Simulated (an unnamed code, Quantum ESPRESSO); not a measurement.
# AlN (P6_3mc): Raman and infrared activity, part 4 of 4

Aim: Raman and infrared lines of AlN (P6_3mc).

Quantum ESPRESSO 8.0 development, patched; DFT LDA, scalar-relativistic, plane waves, PseudoDojo norm-conserving pseudopotentials.

So far, highest mode moved by the LO-TO term (cm⁻¹): step 9 (the LO-TO splitting (1 0 0)) 922; step 10 (q direction 0×0×1) 896; step 11 (q direction 1×1×1) 914.

The database entry behind the starting cell differs from later determinations by our own check (inner coordinate u about 0.002 short), so it need not match the best structure at ambient conditions.

## Step 12: A second program (continued)

Transverse modes. Lines of the infrared spectrum (strongest = 100):

| position (cm⁻¹) | label | IR intensity ((D/Å)²/amu), degenerate modes summed, relative |
| --- | --- | --- |
| 242 | E2 | 0.0 |
| 555 | B1 | 0.0 |
| 626 | A1 | 57 |
| 674 | E2 | 0.0 |
| 685 | E1 | 100 |
| 737 | B1 | 0.0 |

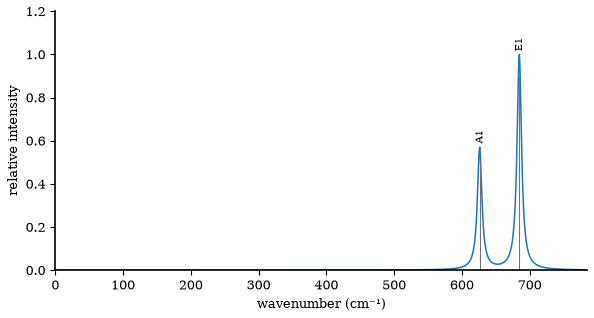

The infrared spectrum, broadened with Lorentzians of width 8 cm⁻¹; bars mark the lines.

Activity x (w_L - w)^4 (n + 1)/w, 532 nm, 300 K. Lines of the Raman spectrum (strongest = 100):

| position (cm⁻¹) | label | Stokes intensity, strongest 100 |
| --- | --- | --- |
| 242 | E2 | 2.2 |
| 555 | B1 | 0.0 |
| 626 | A1 | 100 |
| 674 | E2 | 84 |
| 685 | E1 | 42 |
| 737 | B1 | 0.0 |

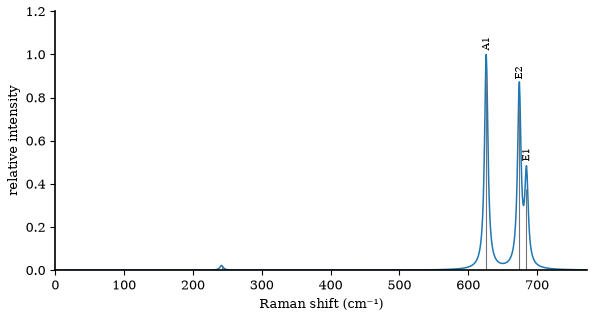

The Raman spectrum, broadened with Lorentzians of width 6 cm⁻¹; bars mark the lines.

The log warns that the force constants on this k mesh are to be taken as unconverged.

## Step 13: Side by side: QE PseudoDojo and the unnamed code, PseudoDojo

Worked out from the results:

```yaml
root_mean_square_difference: 0 cm⁻¹
largest_difference: 0.01 cm⁻¹
```

Frequencies side by side, by row:

```csv
q (reciprocal lattice),mode,QE PseudoDojo (cm⁻¹),"unnamed code, PseudoDojo (cm⁻¹)"
0 0 0,1,0,0
0 0 0,2,0,0
0 0 0,3,0,0
0 0 0,4,241.6,241.6
0 0 0,5,241.6,241.6
0 0 0,6,555.4,555.4
0 0 0,7,626.2,626.2
0 0 0,8,674.2,674.2
0 0 0,9,674.2,674.2
0 0 0,10,684.7,684.7
0 0 0,11,684.7,684.7
0 0 0,12,737.3,737.3
```

The two runs side by side. Further quantities:

```csv
quantity,QE PseudoDojo,"unnamed code, PseudoDojo"
mean ε∞,4.419,4.417
"largest Born charge in size (e; the first before, the second after the charge sum rule)",2.562,2.562
summed IR intensity ((D/Å)²/amu),98.63,98.64
summed Raman activity (Å⁴/amu),50.34,50.82
```

At the zone centre the largest difference (acoustic modes at Γ apart) is 0.001 % of the highest mode.

## Step 14: Outcome

```json
{"space group after relaxation": "P6_3mc", "volume per atom": "10.1 Å³", "gap on the k-mesh": "4.51 eV", "highest optical zone-centre mode (no LO-TO term)": "737.3 cm⁻¹", "lowest optical zone-centre mode": "241.6 cm⁻¹", "highest mode moved by the LO-TO term": "921.9 cm⁻¹", "mean high-frequency dielectric constant": "4.42", "largest Born charge in size (third of the trace)": "2.56 e", "mean static dielectric constant": "8.37", "imaginary optical modes at the zone centre (no q mesh in this session)": "none", "largest difference from the unnamed code, PseudoDojo": "0.01 cm⁻¹"}
```

**Reading.** The largest Raman activity of AlN (P6_3mc) lies at 626 cm⁻¹ and the strongest infrared line at 685 cm⁻¹ (transverse modes). At the LDA level the optical modes of AlN (P6_3mc) at the zone centre (no LO-TO term) run from 242 to 737 cm⁻¹. Along the directions run, the highest mode that the macroscopic field moves lies at 922 cm⁻¹. Lattice motion raises the mean dielectric constant from 4.419 to 8.372. The Born charge of Al is 2.562 e against a formal charge of +3, somewhat under it. Of the 9 optical modes, 4 are Raman active alone, 2 are silent and 3 are both infrared and Raman active. QE PseudoDojo and the unnamed code, PseudoDojo agree to 0.01 cm⁻¹ (0.001 % of the highest mode compared) on all solved modes but the acoustic ones at Γ, without the LO-TO term. These are harmonic frequencies at zero temperature: anharmonic shifts and linewidths and thermal expansion are left out. The relaxation ran at 72 Ry, under the 84 Ry recommended for these files; the stress of so short a basis can leave the cell about one per cent too small. The unnamed code warns that the cutoff lies 14 % under the one recommended for these files; agreement at one cutoff is not convergence. The unnamed code's log warns that force constants on this k mesh are to be taken as unconverged, an error that the frequencies of both programs share. The build is a development version in which the Raman tensors of release 7.5 are mended; dynmat.x leaves out the electro-optic term of LO lines.

Comparison with the measured values:

```
                   quantity  measured  LDA PseudoDojo norm-conserving, Quantum ESPRESSO
     lattice constant a (Å)     3.111                                    3.081 (-1.0 %)
 Raman mode, E2(low) (cm⁻¹)     247.6                                      242 (-2.4 %)
  Raman mode, A1(TO) (cm⁻¹)     610.4                                      626 (+2.6 %)
Raman mode, E2(high) (cm⁻¹)     656.1                                      674 (+2.8 %)
  Raman mode, E1(TO) (cm⁻¹)     669.1                                      685 (+2.3 %)
```

Measured values from arxiv:1112.6088 (2011) and pmc:10004678 (2023).

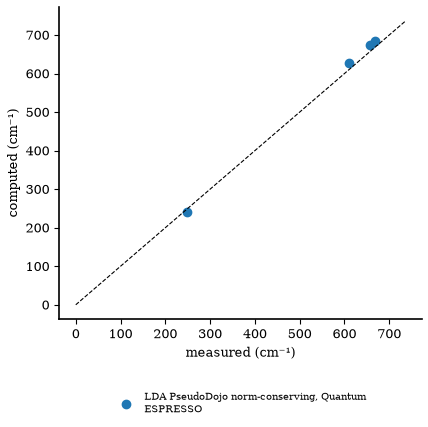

Computed against measured frequencies; the dashed line marks agreement.

How well it matches: Measured modes were matched to the nearest mode of that symmetry; at LDA PseudoDojo norm-conserving, Quantum ESPRESSO, 4 of them have a partner, and the computed frequencies miss them by 2.5 % on average (mean signed +1.3 %), which is good agreement. The lattice constant a is off by -1.0 %: fair agreement. The grades are ours: good and fair within 0.7 and 1.5 % for the lattice constant a and 3 and 7 % for the Raman mode. For lattice constants and Raman mode the calculation has a static lattice, without zero-point motion or thermal expansion (measured at up to 300 K). Limits of convergence are named above.

The run (unnamed code, DFPT phonons and Raman tensors, LDA, AlN, 4 atoms, k-mesh 9×9×4, cutoff 979.6 eV) took 83 s on 8 threads of Arm Neoverse V2, shared host.

[Host names and launcher messages were left out of these logs when they were recorded.]

[Logs are printed without paths, hosts, clocks, repeated set-up lines and the standing remarks that a program may print on its own settings, such as how far it seeks lower states.]

[Hosts, paths, dates, database ids (printed as entryN), source tags and the programs' standing remarks are cut or masked in the printed files.]
